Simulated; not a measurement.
## Single-point calculation, with input and output: Ti2O

The run: single-point calculation of Ti2O (slab, 15 atoms in the cell). Method and program: DFT PBE, scalar-relativistic, plane waves, PAW, no spin polarisation.

The structure derives from an entry of the Crystallography Open Database. It belongs to a series of runs on one base structure; here: smearing: ['methfessel_paxton', 0.2]. Figures and captions count atoms from 1; the log counts them from 0 in places.

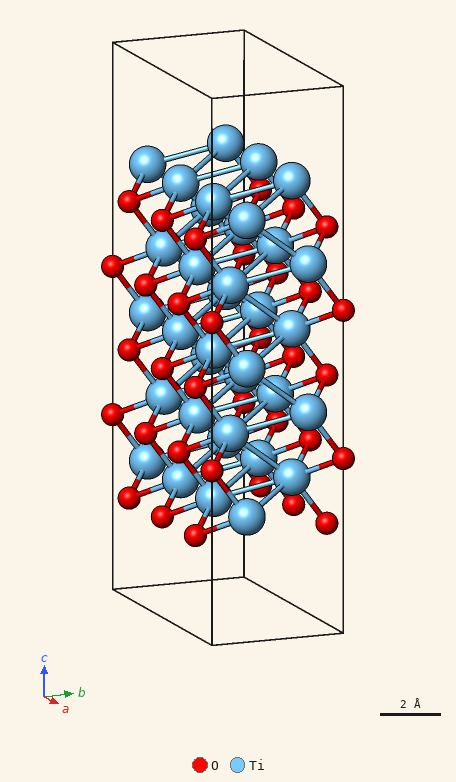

Figure 1. The input geometry (ball-and-stick view of the 3 × 1 repeat of the cell, with the vacuum cut short, seen slightly off an axis). An atom can appear more than once, as a periodic image.

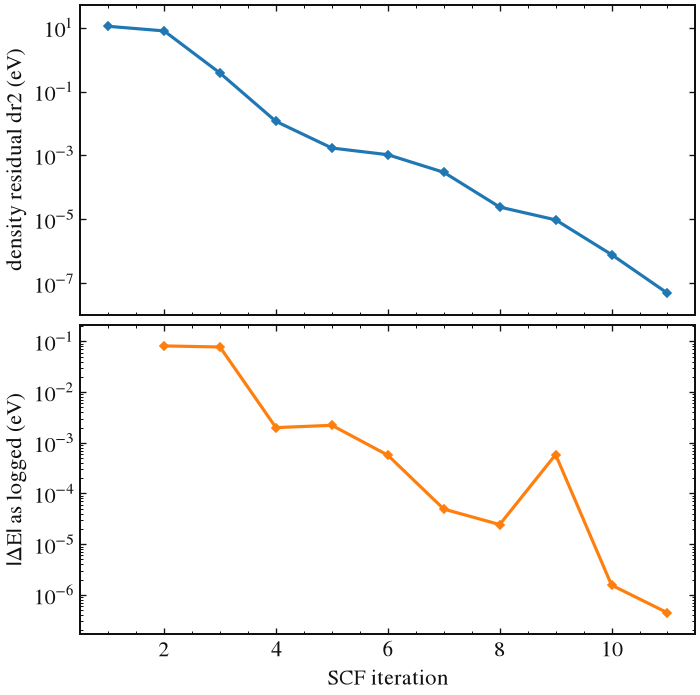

Figure 2. Convergence of the self-consistent field: density residual dr2 and size of the energy change against the SCF iteration. The residual falls at every step.

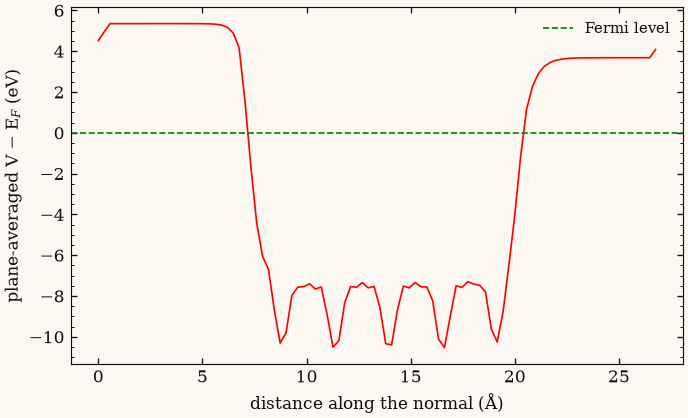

Figure 3. Plane average of the electrostatic potential energy of an electron across the cell, from the Fermi level. The vacuum level lies 3.68 eV above the Fermi level on the upper side and 5.35 eV on the lower.

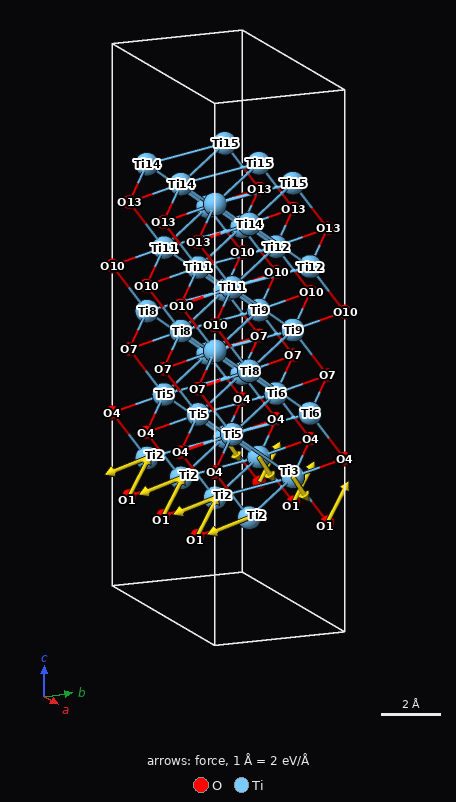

Figure 4. Forces on the atoms as yellow arrows (ball-and-stick view of the 3 × 1 repeat of the cell, with the vacuum cut short, seen slightly off an axis; atoms are numbered from 1 in the order of the input); the smallest are left out. The largest act on Ti2 (3.33 eV/Å); O1 (3.24 eV/Å); Ti3 (2.28 eV/Å). The geometry is not a stationary point of this energy.

These pictures come from the run below.

Input file:
```yaml
crystal:
  lattice:
    - [2.9789705292, 0.0, 0.0]
    - [0.0, 4.8053027758, 0.0]
    - [0.0, 0.0, 27.0393660585]
  atoms:
    - { symbol: O, position: [0.5, 0.0, 0.2773733668] }
    - { symbol: Ti, position: [0.0, 0.2661701767, 0.3091771716] }
    - { symbol: Ti, position: [0.5, 0.7338298233, 0.3409809763] }
    - { symbol: O, position: [0.0, 0.0, 0.372784781] }
    - { symbol: Ti, position: [0.5, 0.2661701767, 0.4045885858] }
    - { symbol: Ti, position: [0.0, 0.7338298233, 0.4363923905] }
    - { symbol: O, position: [0.5, 0.0, 0.4681961953] }
    - { symbol: Ti, position: [0.0, 0.2661701767, 0.5] }
    - { symbol: Ti, position: [0.5, 0.7338298233, 0.5318038047] }
    - { symbol: O, position: [0.0, 0.0, 0.5636076095] }
    - { symbol: Ti, position: [0.5, 0.2661701767, 0.5954114142] }
    - { symbol: Ti, position: [0.0, 0.7338298233, 0.627215219] }
    - { symbol: O, position: [0.5, 0.0, 0.6590190237] }
    - { symbol: Ti, position: [0.0, 0.2661701767, 0.6908228284] }
    - { symbol: Ti, position: [0.5, 0.7338298233, 0.7226266332] }
basis:
  ecutwfc: 420
kpoints:
  mp_grid: { grid: [12, 7, 1] }
hamiltonian:
  xc: pbe
scf:
  occupations: { method: methfessel_paxton, width: 0.2 }
output:
  forces: true
  stress: true
  eigenvalues: true
efield:
  axis: 3
  dipole_correction: true
  ramp_width: 0.04
```

Run as:
```bash
dft run input.yaml --threads 2 --pin off --max-ram 5120MiB --backend cpu --events-out ev --progress --plain --runs-dir out
```

Output:
```
Engine: dft, x86_64-unknown-linux-gnu
Pseudopotentials: kind: paw
Pseudopotential: O, paw, valence charge 6, recommended cutoff 420 eV (normal), O.paw
Pseudopotential: Ti, paw, valence charge 12, recommended cutoff 420 eV (normal), Ti.paw
Functional definition: PBE
  parameter kappa = 0.804
  parameter beta = 0.06672455060314922
  exchange = pbe_x(kappa = kappa, mu = beta*pi^2/3)
  correlation = pbe_c(beta = beta)
Crystal: 15 atoms, lattice volume = 387.065 Å³
Basis set: ecut = 420 eV, 7475 PW (Γ), exchange–correlation on 40×72×384 points (8 copies of the dense FFT grid, shifted against one another)
Bands: 90, of which v1, the nominal top of the filled ones, is band 75 counted from 1 (74 counted from 0)
Symmetry: 2 space group operations
Space group: Pm (ITA 6), of the structure as read, at distance tolerance 7.3e-5 Å
k-points: 28 of 84 (time reversal used)
Non-local potential: O, projectors of the file, l = 0: 2, l = 1: 2, l = 2: 1
Non-local potential: Ti, projectors of the file, l = 0: 3, l = 1: 2, l = 2: 3, l = 3: 1
PAW form: soft (Blöchl's): semilocal exchange-correlation on the pseudo side does not see the compensation charge
PAW one-centre angular grid: O, 110 points (default); XC on 64 Gauss nodes
PAW one-centre angular grid: Ti, 590 points (default); XC on 64 Gauss nodes
Initial density: superposition of atomic densities (neutral atoms: chi_scale 0, normalization atom), corrected by the library's trained network
Initial wavefunctions: pseudopotential atomic-orbital guess
Functional: x = pbe(κ = 0.804, μ = 0.2195149727645171), c = pbe(β = 0.06672455060314922)
SCF iter   1: F=—  HF=-27843.947328 eV  |F-HF|=—  |Δ(HF+E_count)|=         —  Δρ=1.26e-2  dr2=1.10e1  ethr=1.77e-3  p=0.041 e·Å  D=1.90e-2 V/Å  ΔV_dip=-0.51 eV  dr2_dipole=8.99e0  V_vac-E_F(+/−)=4.29/4.80 eV  ⟨swp⟩=7.2  Hψ=10606  notcnv=0
efield: sawtooth ramp at fractional position 0.9800 (placed from the atoms, in the widest stretch of the axis that holds none; the zero of the levels goes with the place), width 0.0400; the density the first Hamiltonian is built on has a dipole p = 0.041 e·Å; the dipole correction subtracts the counter field D = 1.90e-2 V/Å, which shifts the + side's vacuum level by -0.51 eV against the − side's; the planar-averaged density in the ramp window peaks in size at 5.2e-5 e/Å³
preconditioner: auto → LDOS  [metal: Δε(μ)=0.014 eV  Ē_g=7.185 eV  σ=0.200 eV  W_gap=0.06  n_scr=72 (ndim 8)  ℏωp=15.8 eV  f_vac=0.464  D(μ)=9.68/eV (n_scr^D=54)  β→1.0]
SCF iter   2: F=—  HF=-27843.866163 eV  |F-HF|=—  |Δ(HF+E_count)|=   8.12e-2  S|Δr|=    0.00e0  Δρ=1.19e-2  dr2=7.91e0  ethr=1.77e-3  p=0.146 e·Å  D=6.81e-2 V/Å  ΔV_dip=-1.84 eV  dr2_dipole=5.94e0  V_vac-E_F(+/−)=3.61/5.45 eV  ⟨swp⟩=2.0  Hψ=3507  notcnv=0  defer=75
SCF iter   3: F=—  HF=-27843.788846 eV  |F-HF|=—  |Δ(HF+E_count)|=   7.73e-2  S|Δr|=    0.00e0  Δρ=2.36e-3  dr2=3.78e-1  ethr=1.77e-3  p=0.112 e·Å  D=5.23e-2 V/Å  ΔV_dip=-1.41 eV  dr2_dipole=2.96e-1  V_vac-E_F(+/−)=3.85/5.26 eV  ⟨swp⟩=2.0  Hψ=2634  notcnv=0  defer=75
SCF iter   4: F=—  HF=-27843.790837 eV  |F-HF|=—  |Δ(HF+E_count)|=   1.99e-3  S|Δr|=    0.00e0  Δρ=1.39e-3  dr2=1.16e-2  ethr=2.52e-4  p=0.126 e·Å  D=5.87e-2 V/Å  ΔV_dip=-1.59 eV  dr2_dipole=3.89e-3  V_vac-E_F(+/−)=3.75/5.34 eV  ⟨swp⟩=1.4  Hψ=2604  notcnv=0  defer=51
SCF iter   5: F=—  HF=-27843.788623 eV  |F-HF|=—  |Δ(HF+E_count)|=   2.21e-3  S|Δr|=    0.00e0  Δρ=4.19e-4  dr2=1.70e-3  ethr=7.76e-6  p=0.128 e·Å  D=6.00e-2 V/Å  ΔV_dip=-1.62 eV  dr2_dipole=3.18e-4  V_vac-E_F(+/−)=3.73/5.35 eV  ⟨swp⟩=2.2  Hψ=3451  notcnv=0  defer=46
SCF iter   6: F=—  HF=-27843.789193 eV  |F-HF|=—  |Δ(HF+E_count)|=   5.69e-4  S|Δr|=    0.00e0  Δρ=3.02e-4  dr2=1.05e-3  ethr=1.13e-6  p=0.131 e·Å  D=6.13e-2 V/Å  ΔV_dip=-1.66 eV  dr2_dipole=4.00e-4  V_vac-E_F(+/−)=3.70/5.35 eV  ⟨swp⟩=2.2  Hψ=4030  notcnv=0  defer=14
SCF iter   7: F=—  HF=-27843.789242 eV  |F-HF|=—  |Δ(HF+E_count)|=   4.93e-5  S|Δr|=    0.00e0  Δρ=1.69e-4  dr2=2.96e-4  ethr=7.02e-7  p=0.132 e·Å  D=6.16e-2 V/Å  ΔV_dip=-1.67 eV  dr2_dipole=1.11e-4  V_vac-E_F(+/−)=3.69/5.35 eV  ⟨swp⟩=2.0  Hψ=3269  notcnv=0  defer=13
SCF iter   8: F=—  HF=-27843.789266 eV  |F-HF|=—  |Δ(HF+E_count)|=   2.44e-5  S|Δr|=    0.00e0  Δρ=7.30e-5  dr2=2.41e-5  ethr=1.97e-7  p=0.132 e·Å  D=6.17e-2 V/Å  ΔV_dip=-1.67 eV  dr2_dipole=3.30e-7  V_vac-E_F(+/−)=3.68/5.35 eV  ⟨swp⟩=2.1  Hψ=3477  notcnv=0  defer=8
SCF iter   9: F=—  HF=-27843.789850 eV  |F-HF|=—  |Δ(HF+E_count)|=   5.84e-4  S|Δr|=    0.00e0  Δρ=2.18e-5  dr2=9.59e-6  ethr=1.61e-8  p=0.132 e·Å  D=6.18e-2 V/Å  ΔV_dip=-1.67 eV  dr2_dipole=6.86e-6  V_vac-E_F(+/−)=3.68/5.35 eV  ⟨swp⟩=2.8  Hψ=3749  notcnv=0  defer=5
SCF iter  10: F=—  HF=-27843.789852 eV  |F-HF|=—  |Δ(HF+E_count)|=   1.56e-6  S|Δr|=    0.00e0  Δρ=8.73e-6  dr2=7.83e-7  ethr=6.39e-9  p=0.132 e·Å  D=6.18e-2 V/Å  ΔV_dip=-1.67 eV  dr2_dipole=3.25e-7  V_vac-E_F(+/−)=3.68/5.35 eV  ⟨swp⟩=2.0  Hψ=2955  notcnv=0  defer=5
SCF iter  11: F=-27843.789853 eV  HF=-27843.789852 eV  |F-HF|=2.42e-7  |Δ(HF+E_count)|=   4.44e-7  S|Δr|=    0.00e0  Δρ=3.54e-6  dr2=4.84e-8  ethr=6.67e-11  p=0.132 e·Å  D=6.18e-2 V/Å  ΔV_dip=-1.67 eV  dr2_dipole=1.70e-9  V_vac-E_F(+/−)=3.68/5.35 eV  ⟨swp⟩=18.4  Hψ=12707  notcnv=0
SCF 1 converged in 11 iterations: F = -27843.789853 eV  dr2 = 4.84e-8
  greatest PAW one-centre occupation: 0.999 electrons in one spin orbital (limit 2), on the Ti atom at site 2 (counted from 0), in its partial waves of l = 0
SCF converged after 11 iterations
Stability not checked: this state was not tested for a lower state beside it, because cold or Methfessel-Paxton smearing, or corrected tetrahedra, fill the levels in a way that the test cannot read (fill_not_monotonic; see scf.lower_state_search)
Free energy (F): -27843.789853 eV
Harris-Foulkes:  -27843.789852 eV  (|F-HF|=2.42e-7)
Internal energy: -27843.786484 eV  (E = F + TS)
E sigma→0 (E₀):  -27843.789010 eV
Entropy (-TS):   -0.003368 eV (-0.225 meV/atom)
Fermi energy:    4.836230 eV
Step filling:    the computed levels leave a gap of 0.0104 eV = 0.1 smearing widths at the electron count; against every level under it full and every level over it empty, smearing changes F+E_penalty+E_count by -1.697 meV and its σ→0 estimate by -0.855 meV
Dipole field:    D = 0.061785 V/Å  (p = 0.132161 e·Å, saw-weighted, corrected)
Work function:   Φ+ = 3.6820 eV   Φ− = 5.3526 eV
Levels:          The Fermi level and band energies are counted from a zero that moves with the ramp; work functions are not
--- Per-component energies (eV) ---
  E_band       = -2851.677016
  E_kinetic    = 3597.072112
  E_local      = -184561.980542  (includes V_loc(G=0)·N_el)
  E_nonlocal   = 316.747048
  E_hartree    = 90686.003586
  E_xc         = -1344.909481
  E_vxc        = -1692.371682  (∫ρ·V_xc dr)
  E_paw        = -11263.049698  (= ΣΔE_a)
  E_vpaw       = -1881.549326  (= ΣTr[D̂ρ^β])
  E_aug_tail   = 0.013208  (compensation charges beyond the density's cutoff)
  E_efield     = 0.004083  (sawtooth field / dipole correction)
  E_vefield    = -1.585802  (∫n·V_field dr)
  E_ewald      = 74726.313200
  E_smearing   = -0.003368  (= −TS)
  E_closure    = -0.000000  (closes the sum)
  Σ components = -27843.789853   (vs F -27843.789853, Δ=0.00e0)
--- Forces (eV/Å), atoms counted from 1 ---
  atom   1  O      0.00000000     1.60052843     2.81253953
  atom   2  Ti    -0.00000000    -3.20322253    -0.90162428
  atom   3  Ti    -0.00000000     1.23029743    -1.91909981
  atom   4  O     -0.00000000     0.28749930    -0.30034122
  atom   5  Ti     0.00000000    -0.01693741     0.17092202
  atom   6  Ti     0.00000000     0.09613903     0.16359190
  atom   7  O     -0.00000000    -0.01541734    -0.06014301
  atom   8  Ti     0.00000000     0.07467265     0.04317013
  atom   9  Ti    -0.00000000    -0.06764068     0.02711354
  atom  10  O      0.00000000    -0.00256641     0.09427748
  atom  11  Ti    -0.00000000    -0.06030013    -0.13569343
  atom  12  Ti     0.00000000     0.04652379     0.23644858
  atom  13  O      0.00000000    -0.09053735     0.35391861
  atom  14  Ti     0.00000000    -0.06616305    -0.11277462
  atom  15  Ti    -0.00000000     0.18709321    -0.47234318
  max |Σ_I F_I| component: 3.77e-5 eV/Å
--- Stress (GPa, compression-positive) ---
       -2.013375      -0.000000      -0.000000
       -0.000000      -2.738163       0.349101
       -0.000000       0.349101      -2.035975
  P = ⅓ Tr σ = -2.2625 GPa (-22.625 kbar)
--- Band table (eV; the first three rows and the last of 28) ---
  k-point 0: bands = ["-52.5578", "-52.4061", "-52.3743", "-52.3378", "-52.3078", "-52.3017", "-52.2908", "-52.2782", "-52.2717", "-52.1553", "-29.1003", "-29.0115", "-28.9298", "-28.9113", "-28.8406", "-28.8171", "-28.7806", "-28.7311", "-28.6974", "-28.6411", "-28.6403", "-28.5855", "-28.5635", "-28.5603", "-28.5172", "-28.4712", "-28.4675", "-28.4641", "-28.4376", "-28.4293", "-28.4104", "-28.4090", "-28.3874", "-28.3696", "-28.3666", "-28.3546", "-28.3385", "-28.3335", "-28.2313", "-28.2180", "-16.2056", "-16.0577", "-15.9141", "-15.8262", "-12.8442", "-3.2199", "-2.7660", "-2.6793", "-2.4281", "-2.1925", "-2.1483", "-2.0775", "-1.5599", "-1.5272", "-1.4104", "-1.2670", "-1.1797", "0.7416", "0.9183", "1.1736", "1.7590", "2.0721", "2.2866", "2.3690", "2.6868", "3.3863", "3.4883", "3.8048", "3.9932", "4.1633", "4.2499", "4.4302", "4.7482", "4.8717", "5.1310", "5.3306", "5.4547", "5.4733", "5.5237", "5.5638", "5.6909", "5.7794", "5.8514", "5.8629", "5.9249", "5.9756", "6.0236", "6.0498", "6.0682", "6.0700"]
  k-point 1: bands = ["-52.5567", "-52.4015", "-52.3708", "-52.3358", "-52.3084", "-52.3042", "-52.2935", "-52.2806", "-52.2734", "-52.1571", "-29.0975", "-28.9843", "-28.9339", "-28.9115", "-28.8604", "-28.8086", "-28.7787", "-28.7173", "-28.6817", "-28.6369", "-28.6357", "-28.5842", "-28.5569", "-28.5559", "-28.5121", "-28.4728", "-28.4647", "-28.4646", "-28.4429", "-28.4319", "-28.4169", "-28.4115", "-28.3922", "-28.3849", "-28.3691", "-28.3595", "-28.3526", "-28.3332", "-28.2353", "-28.2336", "-16.1976", "-16.0539", "-15.9138", "-15.8269", "-12.8420", "-3.2143", "-2.7648", "-2.7444", "-2.4786", "-2.2342", "-2.1087", "-2.0866", "-1.5507", "-1.5128", "-1.4075", "-1.2712", "-1.1860", "0.6912", "1.0129", "1.3282", "1.8674", "2.0751", "2.3520", "2.4874", "2.7563", "3.4007", "3.5075", "3.7990", "3.9941", "4.1111", "4.2534", "4.4895", "4.6521", "4.9520", "5.0017", "5.3682", "5.4012", "5.4239", "5.4987", "5.5212", "5.5961", "5.6868", "5.7474", "5.8026", "5.8254", "6.0013", "6.0539", "6.0792", "6.1464", "6.2492"]
  k-point 2: bands = ["-52.5543", "-52.3890", "-52.3613", "-52.3310", "-52.3144", "-52.3091", "-52.2999", "-52.2857", "-52.2765", "-52.1612", "-29.0936", "-28.9532", "-28.9084", "-28.8959", "-28.8556", "-28.8402", "-28.7738", "-28.7012", "-28.6547", "-28.6290", "-28.6024", "-28.5715", "-28.5462", "-28.5387", "-28.4985", "-28.4901", "-28.4616", "-28.4594", "-28.4544", "-28.4438", "-28.4386", "-28.4320", "-28.4212", "-28.4054", "-28.3839", "-28.3776", "-28.3452", "-28.3443", "-28.2670", "-28.2453", "-16.1796", "-16.0454", "-15.9134", "-15.8283", "-12.8371", "-3.1982", "-2.9205", "-2.7156", "-2.5826", "-2.2888", "-2.1152", "-2.0525", "-1.5285", "-1.4909", "-1.4004", "-1.2819", "-1.2007", "0.6011", "1.1065", "1.7920", "2.0820", "2.1953", "2.5366", "2.7980", "2.9578", "3.3815", "3.5559", "3.7584", "3.9877", "4.0310", "4.2442", "4.4895", "4.6360", "4.7661", "4.8884", "5.0565", "5.1340", "5.2102", "5.3510", "5.4809", "5.5817", "5.7004", "5.7397", "5.8383", "5.8953", "5.9853", "6.1070", "6.1688", "6.2157", "6.3095"]
  k-point 27: bands = ["-52.5190", "-52.3086", "-52.3029", "-52.2987", "-52.2901", "-52.2889", "-52.2867", "-52.2773", "-52.2530", "-52.1359", "-29.0693", "-28.9935", "-28.9580", "-28.9490", "-28.9234", "-28.9065", "-28.8932", "-28.8616", "-28.8308", "-28.7683", "-28.7468", "-28.7142", "-28.6251", "-28.6043", "-28.5840", "-28.5612", "-28.5552", "-28.5294", "-28.5281", "-28.5076", "-28.5058", "-28.4698", "-28.4662", "-28.4559", "-28.4522", "-28.4450", "-28.4115", "-28.3702", "-28.3379", "-28.2687", "-15.8467", "-15.8363", "-15.8051", "-15.7048", "-12.6023", "-3.2493", "-3.2431", "-2.9849", "-2.9057", "-2.0851", "-2.0831", "-2.0649", "-2.0327", "-1.9864", "-1.9709", "-1.7058", "-1.6634", "0.6361", "1.2078", "1.5044", "3.2315", "3.2503", "3.3358", "3.3833", "3.5109", "3.5216", "3.6272", "3.7012", "3.8041", "4.0914", "4.1045", "4.2240", "4.3132", "4.4949", "4.6798", "4.7899", "4.9958", "5.0321", "5.1491", "5.2261", "5.5361", "5.7524", "5.9837", "5.9949", "6.1846", "6.3008", "6.4810", "6.5475", "6.6203", "6.9117"]
```

Summary:

| quantity | value |
| --- | --- |
| outcome | converged |
| electrons treated | 150 |
| free energy | −27843.7899 eV |
| work function, top face | 3.68 eV |
| work function, bottom face | 5.35 eV |
| Fermi energy | 4.836 eV |
| gap on the k-point mesh | none (metallic) |
| work function (upper face) | 3.68 eV |
| largest force (length of the vector) | 3.328 eV/Å |
| hardware | 2 threads of Intel Xeon @ 2.90GHz (Ice Lake), 32 GiB of memory available, shared host |
| wall time | 45 s (CPU time 88 s) |
| peak memory | 1.1 GiB |
